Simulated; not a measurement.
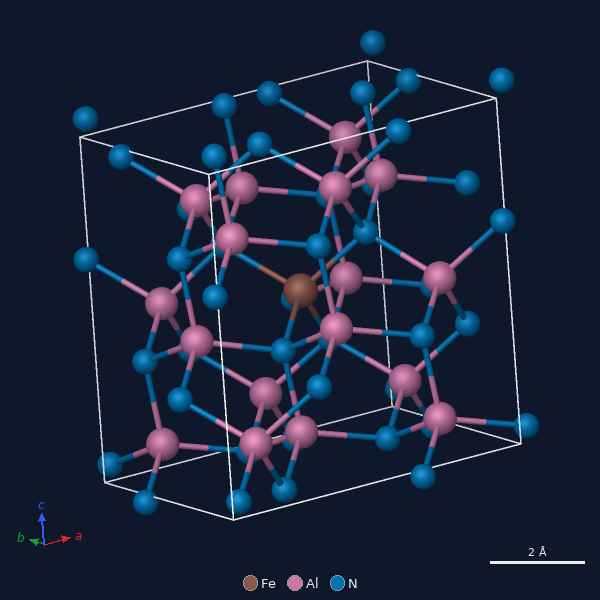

Crystal structure, ball-and-stick style, seen slightly off an axis. The frame is the supercell; atoms at its boundary are shown with their periodic copies. The host is AlN, in a cell of 36 sites, and the cell is neutral.

Question: What imperfection does the supercell contain?

Answer: Iron on an aluminium site (a substitutional impurity). It is bonded to four N in a tetrahedral arrangement at about 2.0 Å.

Method: DFT PBE, scalar-relativistic, plane waves, PAW; plane-wave cutoff 420 eV, k-points on a 3×3×3 grid, Gaussian smearing of 0.01 eV, collinear spins.

Question: Is there a net moment in the defective cell?

Answer: Yes, a net moment of 5.0 μB per cell in this solution.

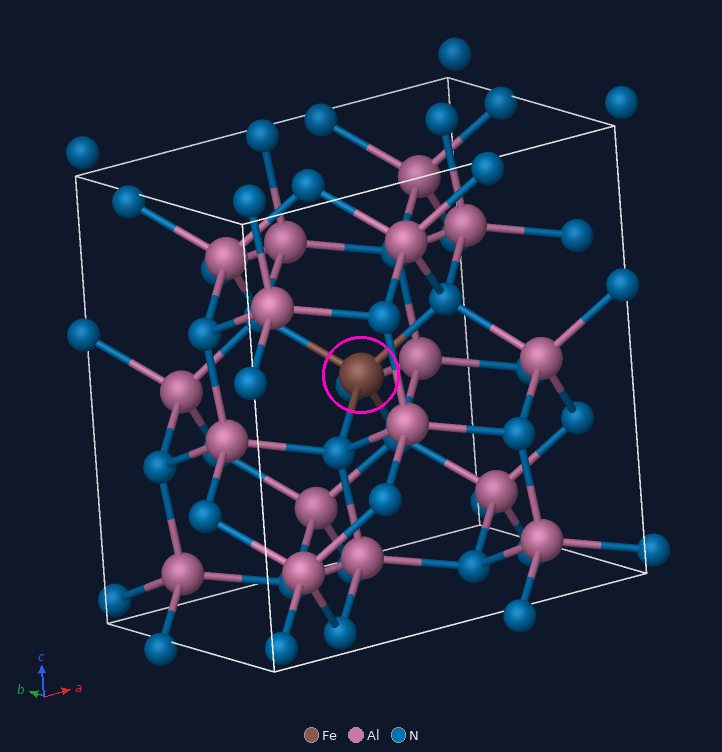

The same cell with a ring at the defect's site.

The atoms were relaxed in the host's cell with DFT PBE, scalar-relativistic, plane waves, PAW.

The PBE relaxation behind this (36 atoms in its input) took 39 s (wall time) on 4 threads of AMD EPYC 9R45 (Zen 5), with a peak memory of 1.8 GiB. The machine was shared, and the program was a development build.
